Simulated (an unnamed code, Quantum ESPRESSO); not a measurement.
# AlN (P6_3mc): modes at Γ and the response to a field, part 2 of 4

Which modes does AlN (P6_3mc) have at the zone centre?

Quantum ESPRESSO 7.5; DFT PBE, scalar-relativistic, plane waves, GBRV ultrasoft pseudopotentials.

So far. Step 2 (A probe with smearing): A gap of 4.2 eV opens on this mesh, so the crystal is taken as an insulator; the start stands at 4.2 GPa. Step 4 (Self-consistent run for the response): The cell stands at -0.0093 GPa, close enough for phonons. The relaxed cell has a = 3.132, c = 5.025 Å (conventional setting).

The database entry behind the starting cell differs from later determinations by our own check (inner coordinate u about 0.002 short), so it need not match the best structure at ambient conditions.

### Step 5. Zone-centre response

At q = 0 one unit cell holds all displacements; symmetry groups them into irreducible representations that are solved one by one. The response to a field gives ε∞ and the Born charges, which polar modes need.

File ph.in:

```
phonons
 &inputph
    prefix='x',
    outdir='./tmp',
    fildyn='g.dyn',
    tr2_ph=1.0d-18,
    epsil=.true.,
 /
0.000000000 0.000000000 0.000000000
```

Started as:

```
$ OMP_NUM_THREADS=1 mpirun -n 4 ph.x -nk 4 -in ph.in > ph.out
```

Output:

```text
[banners, grids, parts of the stress and lines that vanish by symmetry left out]
[banner, memory and clock lines left out]
Program PHONON v.7.5

     ./tmp/x.save/

     IMPORTANT: XC functional enforced from input :
     Exchange-correlation= PBE
                           (   1   4   3   4   0   0   0)
     Any further DFT definition will be discarded
     Please, verify this is what you really want

     G-vector sticks info

     Reading collected, re-writing distributed wavefunctions in ./tmp/

     Number and degeneracy of irreps per q-point
       N         xq(1)         xq(2)         xq(3)   N irreps
       1   0.000000000   0.000000000   0.000000000       8
        1   1   1   1   2   2   2   2

     Calculation of q =    0.0000000   0.0000000   0.0000000

     phonons

     bravais-lattice index     =            4
     lattice parameter (alat)  =       5.9190  a.u.
     unit-cell volume          =     288.0823 (a.u.)^3
     number of atoms/cell      =            4
     number of atomic types    =            2
     kinetic-energy cut-off    =      45.0000  Ry
     charge density cut-off    =     270.0000  Ry
     convergence threshold     =      1.0E-18
     beta                      =       0.7000
     number of iterations used =            4
     Exchange-correlation= PBE
                           (   1   4   3   4   0   0   0)

     celldm(1)=    5.91895  celldm(2)=    0.00000  celldm(3)=    1.60417
     celldm(4)=    0.00000  celldm(5)=    0.00000  celldm(6)=    0.00000

     crystal axes: (cart. coord. in units of alat)
               a(1) = (  1.0000  0.0000  0.0000 )
               a(2) = ( -0.5000  0.8660  0.0000 )
               a(3) = (  0.0000  0.0000  1.6042 )

     reciprocal axes: (cart. coord. in units 2 pi/alat)
               b(1) = (  1.0000  0.5774 -0.0000 )
               b(2) = (  0.0000  1.1547  0.0000 )
               b(3) = (  0.0000 -0.0000  0.6234 )

     Atoms inside the unit cell:

     Cartesian axes

     site n.  atom      mass           positions (alat units)
        1  Al     26.9815   tau(    1) = (   -0.00000    0.57735   -0.00108  )
        2  Al     26.9815   tau(    2) = (    0.50000    0.28868    0.80101  )
        3  N      14.0070   tau(    3) = (   -0.00000    0.57735    0.61067  )
        4  N      14.0070   tau(    4) = (    0.50000    0.28868    1.41275  )

     Computing dynamical matrix for
                    q = (   0.0000000   0.0000000   0.0000000 )

     13 Sym.Ops. (with q -> -q+G )

     G cutoff =  239.6039  (  21625 G-vectors)     FFT grid: ( 32, 32, 50)
     G cutoff =  159.7359  (  11753 G-vectors)  smooth grid: ( 25, 25, 48)
     number of k points=    36
                       cart. coord. in units 2pi/alat
        k(    1) = (   0.0000000   0.0000000   0.0000000), wk =   0.0061728
        k(    2) = (   0.0000000   0.0000000   0.1558436), wk =   0.0123457
        k(    3) = (   0.0000000   0.0000000  -0.3116872), wk =   0.0061728
        [... further k-points left out ...]

     PseudoPot. # 1 for Al read from file:
     ./pseudo/Al.upf
     Pseudo is Ultrasoft + core correction, Zval =  3.0
     Using radial grid of  893 points,  3 beta functions with:
                l(1) =   0
                l(2) =   1
                l(3) =   2
     Q(r) pseudized with  8 coefficients,  rinner =    0.900   0.900   0.900
                                                       0.900   0.900

     PseudoPot. # 2 for N  read from file:
     ./pseudo/N.upf
     Pseudo is Ultrasoft + core correction, Zval =  5.0
     Using radial grid of  729 points,  4 beta functions with:
                l(1) =   0
                l(2) =   0
                l(3) =   1
                l(4) =   1
     Q(r) pseudized with  8 coefficients,  rinner =    0.900   0.900   0.900

     Mode symmetry, C_6v (6mm)  point group:

     Electric field:
     Dielectric constant
     Born effective charges as d Force / d E

     Atomic displacements:
     There are    8 irreducible representations

     Representation     1      1 modes -  To be done

     Representation     2      1 modes -  To be done

     Representation     3      1 modes -  To be done

     Representation     4      1 modes -  To be done

     Representation     5      2 modes -  To be done

     Representation     6      2 modes -  To be done

     Representation     7      2 modes -  To be done

     Representation     8      2 modes -  To be done

     Alpha used in Ewald sum =   2.7000

     Electric Fields Calculation

      thresh= 1.000E-02 alpha_mix =  0.700 |ddv_scf|^2 =  6.025E-08

      thresh= 2.454E-05 alpha_mix =  0.700 |ddv_scf|^2 =  2.275E-09

      thresh= 4.769E-06 alpha_mix =  0.700 |ddv_scf|^2 =  4.274E-10

      thresh= 2.067E-06 alpha_mix =  0.700 |ddv_scf|^2 =  1.623E-10

      thresh= 1.274E-06 alpha_mix =  0.700 |ddv_scf|^2 =  5.102E-13

      thresh= 7.143E-08 alpha_mix =  0.700 |ddv_scf|^2 =  1.431E-15

      thresh= 3.783E-09 alpha_mix =  0.700 |ddv_scf|^2 =  9.427E-17

      thresh= 9.709E-10 alpha_mix =  0.700 |ddv_scf|^2 =  1.416E-18

      thresh= 1.190E-10 alpha_mix =  0.700 |ddv_scf|^2 =  2.737E-20

     End of electric fields calculation

          Dielectric constant in cartesian axis

          (       4.490239866      -0.000000000       0.000000000 )
          (      -0.000000000       4.490239866       0.000000000 )
          (       0.000000000      -0.000000000       4.708444835 )

          Effective charges (d Force / dE) in cartesian axis without acoustic sum rule applied (asr)

           atom    1  Al    Mean Z*:        2.58615
      Ex  (        2.53393        0.00000       -0.00000 )
      Ey  (        0.00000        2.53393        0.00000 )
      Ez  (        0.00000        0.00000        2.69060 )
           atom    2  Al    Mean Z*:        2.58615
      Ex  (        2.53393        0.00000        0.00000 )
      Ey  (       -0.00000        2.53393        0.00000 )
      Ez  (        0.00000        0.00000        2.69060 )
           atom    3  N     Mean Z*:       -2.58792
      Ex  (       -2.53592       -0.00000       -0.00000 )
      Ey  (        0.00000       -2.53592       -0.00000 )
      Ez  (        0.00000        0.00000       -2.69191 )
           atom    4  N     Mean Z*:       -2.58792
      Ex  (       -2.53592        0.00000        0.00000 )
      Ey  (        0.00000       -2.53592       -0.00000 )
      Ez  (       -0.00000       -0.00000       -2.69191 )

          Effective charges Sum: Mean:       -0.00353
             -0.00398       -0.00000       -0.00000
             -0.00000       -0.00398       -0.00000
             -0.00000       -0.00000       -0.00262

          Effective charges (d Force / dE) in cartesian axis with asr applied:
           atom    1  Al    Mean Z*:        2.58704
      E*x (        2.53493        0.00000       -0.00000 )
      E*y (        0.00000        2.53493        0.00000 )
      E*z (        0.00000        0.00000        2.69125 )
           atom    2  Al    Mean Z*:        2.58704
      E*x (        2.53493        0.00000        0.00000 )
      E*y (       -0.00000        2.53493        0.00000 )
      E*z (        0.00000        0.00000        2.69125 )
           atom    3  N     Mean Z*:       -2.58704
      E*x (       -2.53493       -0.00000       -0.00000 )
      E*y (        0.00000       -2.53493       -0.00000 )
      E*z (        0.00000        0.00000       -2.69125 )
           atom    4  N     Mean Z*:       -2.58704
      E*x (       -2.53493        0.00000        0.00000 )
      E*y (        0.00000       -2.53493       -0.00000 )
      E*z (       -0.00000       -0.00000       -2.69125 )

     Representation #   1 mode #   1

     Self-consistent Calculation

      thresh= 1.000E-02 alpha_mix =  0.700 |ddv_scf|^2 =  2.190E-06

      thresh= 1.480E-04 alpha_mix =  0.700 |ddv_scf|^2 =  1.427E-08

      thresh= 1.194E-05 alpha_mix =  0.700 |ddv_scf|^2 =  1.603E-10

      thresh= 1.266E-06 alpha_mix =  0.700 |ddv_scf|^2 =  7.714E-11

      thresh= 8.783E-07 alpha_mix =  0.700 |ddv_scf|^2 =  1.569E-13

[...]
End of self-consistent calculation

     Convergence has been achieved

     Representation #   2 mode #   2

     Self-consistent Calculation

[...]
End of self-consistent calculation

     Convergence has been achieved

     Representation #   3 mode #   3

     Self-consistent Calculation

[...]
End of self-consistent calculation

     Convergence has been achieved

     Representation #   4 mode #   4

     Self-consistent Calculation

[...]
End of self-consistent calculation

     Convergence has been achieved

     Representation #   5 modes #   5   6

     Self-consistent Calculation

[...]
End of self-consistent calculation

     Convergence has been achieved

     Representation #   6 modes #   7   8

     Self-consistent Calculation

[...]
End of self-consistent calculation

     Convergence has been achieved

     Representation #   7 modes #   9  10

     Self-consistent Calculation

[...]
End of self-consistent calculation

     Convergence has been achieved

     Representation #   8 modes #  11  12

     Self-consistent Calculation

      thresh= 1.000E-02 alpha_mix =  0.700 |ddv_scf|^2 =  6.971E-07

      thresh= 8.349E-05 alpha_mix =  0.700 |ddv_scf|^2 =  7.641E-09

      thresh= 8.741E-06 alpha_mix =  0.700 |ddv_scf|^2 =  1.863E-11

      thresh= 4.317E-07 alpha_mix =  0.700 |ddv_scf|^2 =  8.181E-14

      thresh= 2.860E-08 alpha_mix =  0.700 |ddv_scf|^2 =  1.630E-15

      thresh= 4.037E-09 alpha_mix =  0.700 |ddv_scf|^2 =  4.695E-17

      thresh= 6.852E-10 alpha_mix =  0.700 |ddv_scf|^2 =  1.420E-19

     End of self-consistent calculation

     Convergence has been achieved

     Number of q in the star =    1
     List of q in the star:
          1   0.000000000   0.000000000   0.000000000

          Dielectric constant in cartesian axis

          (       4.490239866      -0.000000000       0.000000000 )
          (      -0.000000000       4.490239866       0.000000000 )
          (       0.000000000      -0.000000000       4.708444835 )

          Effective charges (d Force / dE) in cartesian axis without acoustic sum rule applied (asr)

           atom    1  Al    Mean Z*:        2.58615
      Ex  (        2.53393        0.00000       -0.00000 )
      Ey  (        0.00000        2.53393        0.00000 )
      Ez  (        0.00000        0.00000        2.69060 )
           atom    2  Al    Mean Z*:        2.58615
      Ex  (        2.53393        0.00000        0.00000 )
      Ey  (       -0.00000        2.53393        0.00000 )
      Ez  (        0.00000        0.00000        2.69060 )
           atom    3  N     Mean Z*:       -2.58792
      Ex  (       -2.53592       -0.00000       -0.00000 )
      Ey  (        0.00000       -2.53592       -0.00000 )
      Ez  (        0.00000        0.00000       -2.69191 )
           atom    4  N     Mean Z*:       -2.58792
      Ex  (       -2.53592        0.00000        0.00000 )
      Ey  (        0.00000       -2.53592       -0.00000 )
      Ez  (       -0.00000       -0.00000       -2.69191 )

          Effective charges Sum: Mean:       -0.00353
             -0.00398       -0.00000       -0.00000
             -0.00000       -0.00398       -0.00000
             -0.00000       -0.00000       -0.00262

          Effective charges (d Force / dE) in cartesian axis with asr applied:
           atom    1  Al    Mean Z*:        2.58704
      E*x (        2.53493        0.00000       -0.00000 )
      E*y (        0.00000        2.53493        0.00000 )
      E*z (        0.00000        0.00000        2.69125 )
           atom    2  Al    Mean Z*:        2.58704
      E*x (        2.53493        0.00000        0.00000 )
      E*y (       -0.00000        2.53493        0.00000 )
      E*z (        0.00000        0.00000        2.69125 )
           atom    3  N     Mean Z*:       -2.58704
      E*x (       -2.53493       -0.00000       -0.00000 )
      E*y (        0.00000       -2.53493       -0.00000 )
      E*z (        0.00000        0.00000       -2.69125 )
           atom    4  N     Mean Z*:       -2.58704
      E*x (       -2.53493        0.00000        0.00000 )
      E*y (        0.00000       -2.53493       -0.00000 )
      E*z (       -0.00000       -0.00000       -2.69125 )

     Diagonalizing the dynamical matrix

     q = (    0.000000000   0.000000000   0.000000000 )

 **************************************************************************
     freq (    1) =      -0.625092 [THz] =     -20.850834 [cm-1]
     freq (    2) =       0.094344 [THz] =       3.146966 [cm-1]
     freq (    3) =       0.094344 [THz] =       3.146966 [cm-1]
     freq (    4) =       7.069891 [THz] =     235.826171 [cm-1]
     freq (    5) =       7.069891 [THz] =     235.826171 [cm-1]
     freq (    6) =      16.066663 [THz] =     535.926195 [cm-1]
     freq (    7) =      17.842013 [THz] =     595.145485 [cm-1]
     freq (    8) =      19.067386 [THz] =     636.019529 [cm-1]
     freq (    9) =      19.067386 [THz] =     636.019529 [cm-1]
     freq (   10) =      19.445018 [THz] =     648.615970 [cm-1]
     freq (   11) =      19.445018 [THz] =     648.615970 [cm-1]
     freq (   12) =      21.152362 [THz] =     705.566835 [cm-1]
 **************************************************************************

     Mode symmetry, C_6v (6mm)  point group:

     freq (   1-   1) =        -20.9  [cm-1]   --> A_1             I+R
     freq (   2-   3) =          3.1  [cm-1]   --> E_1             I+R
     freq (   4-   5) =        235.8  [cm-1]   --> E_2             R
     freq (   6-   6) =        535.9  [cm-1]   --> B_1
     freq (   7-   7) =        595.1  [cm-1]   --> A_1             I+R
     freq (   8-   9) =        636.0  [cm-1]   --> E_2             R
     freq (  10-  11) =        648.6  [cm-1]   --> E_1             I+R
     freq (  12-  12) =        705.6  [cm-1]   --> B_1
```

This step gave:

* miss of the charge sum rule: 0.003980 e
* largest acoustic frequency at the zone centre before the sum rule: -20.85 cm⁻¹
* highest optical zone-centre mode (no LO-TO term): 705.6 cm⁻¹
* lowest optical zone-centre mode: 235.8 cm⁻¹
* mean high-frequency dielectric constant: 4.563
* largest Born charge in size (third of the trace): 2.588 e

Born charge (rows field, columns displacement), before the sum rule (e), principal values of the symmetric part by kind of site:

| atom | atoms with these values | low | middle | high | mean |
| --- | --- | --- | --- | --- | --- |
| Al1 | 2 | 2.53 | 2.53 | 2.69 | 2.59 |
| N3 | 2 | -2.69 | -2.54 | -2.54 | -2.59 |

In full for N3:

```
-2.54  0.00  0.00
 0.00 -2.54  0.00
 0.00  0.00 -2.69
```

High-frequency dielectric tensor:

```
4.49 0.00 0.00
0.00 4.49 0.00
0.00 0.00 4.71
```

The acoustic modes at Γ come out as far as 20.9 cm⁻¹ from zero, where they should vanish, a sizeable error of basis and grid; the Born charges miss their sum rule by 0.0040 e, which is good.

### Step 6. Zone-centre analysis

A rigid shift of the crystal must cost nothing, but grids and finite bases break this; the acoustic sum rule is imposed before the matrix is diagonalised again. With Born charges the intensities follow, and the static dielectric tensor.

File dynmat.in:

```
 &input
    fildyn='g.dyn',
    asr='simple',
    fileig='dynmat.eig',
    lperm=.true.,
 /
```

Started as:

```
$ dynmat.x -in dynmat.in > dynmat.out
```

Output:

```text
[banner, memory and clock lines left out]
Program DYNMAT v.7.5

     Reading Dynamical Matrix from file g.dyn
     ...Force constants read
     ...epsilon and Z* read
     A direction for q was not specified:TO-LO splitting will be absent

     Polarizability (A^3 units)
     multiply by 0.457110 for Clausius-Mossotti correction
        11.856741   -0.000000    0.000000
        -0.000000   11.856741   -0.000000
         0.000000    0.000000   12.598008

     IR activities are in (D/A)^2/amu units

# mode   [cm-1]    [THz]      IR
    1     -0.00   -0.0000    0.0000
    2     -0.00   -0.0000    0.0000
    3     -0.00   -0.0000    0.0000
    4    235.80    7.0693    0.0000
    5    235.80    7.0693    0.0000
    6    536.32   16.0785    0.0000
    7    595.52   17.8533   36.2459
    8    636.01   19.0672    0.0000
    9    636.01   19.0672    0.0000
   10    648.61   19.4448   32.1573
   11    648.61   19.4448   32.1573
   12    705.89   21.1621    0.0000

Electronic dielectric permittivity tensor (relative, adimensional)
         4.490240   -0.000000    0.000000
        -0.000000    4.490240   -0.000000
         0.000000    0.000000    4.708445

 ... with zone-center polar mode contributions
         8.309224   -0.000000    0.000000
        -0.000000    8.309224    0.000000
         0.000000    0.000000    9.814654

28 [cm-1]
[end of the log left out, with the tail of the file of modes that dynmat.x writes under the same name]
```

This step gave:

| Quantity | Value |
| --- | --- |
| highest optical zone-centre mode (no LO-TO term) | 705.9 cm⁻¹ |
| mean static dielectric constant | 8.811 |

Unit eigenvectors of the mass-weighted matrix after the sum rule; no LO-TO term. Modes at Γ, with each element's share of the kinetic energy:

| mode | frequency (cm⁻¹) | symmetry | Al % | N % |
| --- | --- | --- | --- | --- |
| 1 | 0.0 | acoustic | 66 | 34 |
| 2 | 0.0 | acoustic | 66 | 34 |
| 3 | 0.0 | acoustic | 66 | 34 |
| 4 | 235.8 | E2 | 71 | 29 |
| 5 | 235.8 | E2 | 71 | 29 |
| 6 | 536.3 | B1 | 100 | 0 |
| 7 | 595.5 | A1 | 34 | 66 |
| 8 | 636.0 | E2 | 29 | 71 |
| 9 | 636.0 | E2 | 29 | 71 |
| 10 | 648.6 | E1 | 34 | 66 |
| 11 | 648.6 | E1 | 34 | 66 |
| 12 | 705.9 | B1 | 0 | 100 |

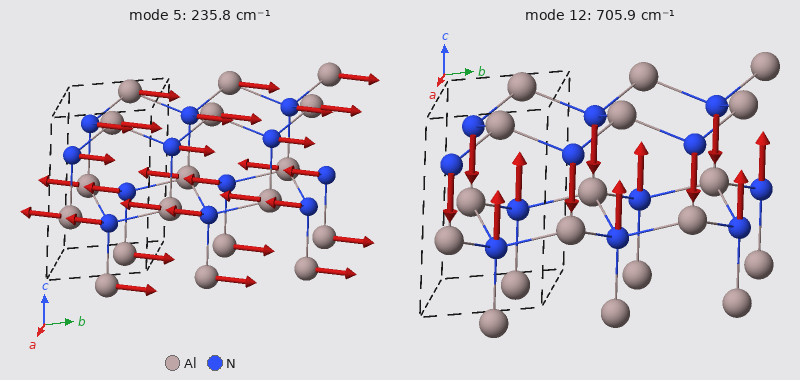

Displacement patterns of modes 5 and 12 at Γ; arrows are exaggerated. 2×3×1 cells are drawn. Some periodic images of atoms are drawn too.

Degenerate modes summed, no LO-TO term. Infrared lines, with heights relative to the strongest:

| position (cm⁻¹) | lines merged | label | IR intensity, relative |
| --- | --- | --- | --- |
| 236 | 2 | E2 | 0.0 |
| 536 | 1 | B1 | 0.0 |
| 596 | 1 | A1 | 56 |
| 636 | 2 | E2 | 0.0 |
| 649 | 2 | E1 | 100 |
| 706 | 1 | B1 | 0.0 |

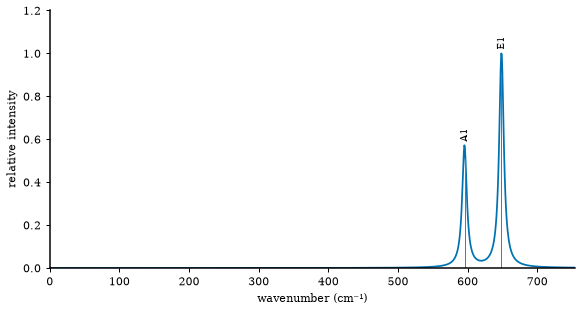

The infrared spectrum, broadened with Lorentzians of width 8 cm⁻¹; bars mark the lines.

Static dielectric tensor (ions relaxed, fixed cell):

```
8.31 0.00 0.00
0.00 8.31 0.00
0.00 0.00 9.81
```

The rule also moves an optical mode by 0.4 cm⁻¹.

### Step 7. Sum rules set otherwise (asr no)

Without the rule the raw error of the acoustic modes shows.

File dynmat.in:

```
 &input
    fildyn='g.dyn',
    asr='no',
    fileig='dynmat.eig',
    lperm=.true.,
 /
```

Started as:

```
$ dynmat.x -in dynmat.in > dynmat.out
```

Output:

```text
[banner, memory and clock lines left out]
Program DYNMAT v.7.5

     Reading Dynamical Matrix from file g.dyn
     ...Force constants read
     ...epsilon and Z* read
     A direction for q was not specified:TO-LO splitting will be absent

     Polarizability (A^3 units)
     multiply by 0.457110 for Clausius-Mossotti correction
        11.856741   -0.000000    0.000000
        -0.000000   11.856741   -0.000000
         0.000000    0.000000   12.598008

     IR activities are in (D/A)^2/amu units

# mode   [cm-1]    [THz]      IR
    1    -20.85   -0.6251    0.0000
    2      3.15    0.0944    0.0000
    3      3.15    0.0944    0.0000
    4    235.83    7.0699    0.0000
    5    235.83    7.0699    0.0000
    6    535.93   16.0667    0.0000
    7    595.15   17.8420   36.2515
    8    636.02   19.0674    0.0000
    9    636.02   19.0674    0.0000
   10    648.62   19.4450   32.1653
   11    648.62   19.4450   32.1653
   12    705.57   21.1524    0.0000

Electronic dielectric permittivity tensor (relative, adimensional)
         4.490240   -0.000000    0.000000
        -0.000000    4.490240   -0.000000
         0.000000    0.000000    4.708445

 ... with zone-center polar mode contributions
         8.310088    0.000000   -0.000000
         0.000000    8.310088    0.000000
        -0.000000    0.000000    9.821880

82 [cm-1]
[end of the log left out, with the tail of the file of modes that dynmat.x writes under the same name]
```

This step gave:

| Item | Value |
| --- | --- |
| highest optical zone-centre mode (no LO-TO term) | 705.6 cm⁻¹ |
| mean static dielectric constant | 8.814 |

Zone-centre frequencies as printed; negative means imaginary. Modes:

| mode | frequency (cm⁻¹) |
| --- | --- |
| 1 | -20.85 |
| 2 | 3.15 |
| 3 | 3.15 |
| 4 | 235.8 |
| 5 | 235.8 |
| 6 | 535.9 |
| 7 | 595.1 |
| 8 | 636 |
| 9 | 636 |
| 10 | 648.6 |
| 11 | 648.6 |
| 12 | 705.6 |

Against the first rule no mode moves by more than 20.9 cm⁻¹.

[end of part 2 of 4]

[Host names and launcher messages were left out of these logs when they were recorded.]

[Logs are printed without paths, hosts, clocks, repeated set-up lines and the standing remarks that a program may print on its own settings, such as how far it seeks lower states.]

[Hosts, paths, dates, database ids (printed as entryN), source tags and the programs' standing remarks are cut or masked in the printed files.]
